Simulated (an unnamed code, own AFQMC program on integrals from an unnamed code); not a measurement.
**WGe+ (doublet): quantum Monte Carlo beside coupled cluster at distance W1–Ge2 = 4.429 Å, def2-TZVP**

How near does AFQMC come to the top of the ladder for WGe+ (doublet)?

Program: unnamed code, Gaussian basis, and an in-house AFQMC program on its integrals; all values are calculated. Level of theory: def2-TZVP, frozen cores. These are calculated values, not measurements.

To be run: PBE (unrestricted); CCSDT(Q) on UHF; Phaseless AFQMC, CISD trial on UHF; Phaseless AFQMC, single-determinant trial on UHF.

23 further runs of the same task are left out: 2 for a known fault of the program, 20 that didn't finish, 1 set aside as unsound or not needed.

## (1) The geometry

The geometry derives from a PBE0/def2-TZVP stationary point (not a proven minimum). One bond is set to the value named and the two fragments are kept rigid. No spin-orbit coupling is included. Elements past krypton take def2 core potentials. The filled d shell of Ge may be among the frozen orbitals whatever the setting's name suggests; the logs give the count.

2 atoms, charge 1, spin multiplicity 2.

Atoms are counted from 1 here; the program's logs count them from 0.

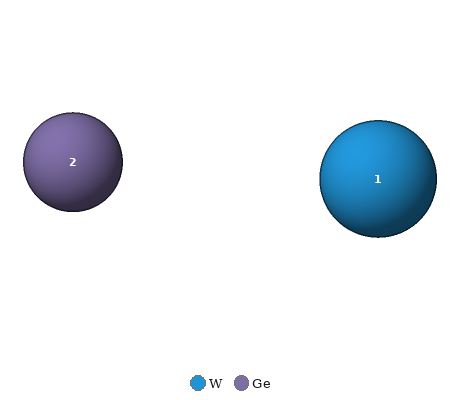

The structure; tungsten blue, germanium purple; atoms are numbered from 1 in the order of the file.

## (2) PBE (unrestricted)

The input, in.yaml:

```yaml
crystal:
  periodic: [false, false, false]
  atoms:
    - {symbol: W, position_ang: [0.000000, 0.000000, 0.000000]}
    - {symbol: Ge, position_ang: [0.000000, 0.000000, 4.429000]}
basis:
  gaussian: {orbitals: def2-TZVP}
total_charge: 1
magnetization: {spin_polarized: true, initial_magnetization: 1}
hamiltonian: {xc: {name: PBE}}
output: {orbitals: {seedname: orbitals}}
```

The run is started by

```
dft run in.yaml --threads 1 --pin off --events-out ev --progress --plain --max-ram 5632MiB --backend cpu
```

Log, cut to the lines that bear on the results:

```text
Functional definition: PBE
  name "PBE"
  cite "Perdew, Burke & Ernzerhof, Phys. Rev. Lett. 77, 3865 (1996) doi:10.1103/PhysRevLett.77.3865"
  parent pbe
[...]
682 factors; their error is unknown
[...]
mean field -58321.71327321 eV, -2143.2834309132 hartree, gradient 4.2e-6 eV, S^2 3.410768; 52 other end points of the search recorded, 0 dependent functions left out
reference -58321.71331177 eV, -2143.2834323305 hartree; 23, 22 occupied and 65, 66 virtual orbitals, 682 factors
Total energy: -58321.71331177 eV, -2143.2834323305 hartree
```

It took 3.6 min on 1 thread of AMD EPYC 7R13 (Zen 3), shared host; peak memory 1.7 GiB.

From the report: ⟨S²⟩ of the determinant 3.411 (pure doublet: 0.75). The determinant is far from a pure spin state, so its energy mixes those of several spin states (harmless only where they are near-degenerate, as at dissociation).

(Continued in part 2 of 3.)
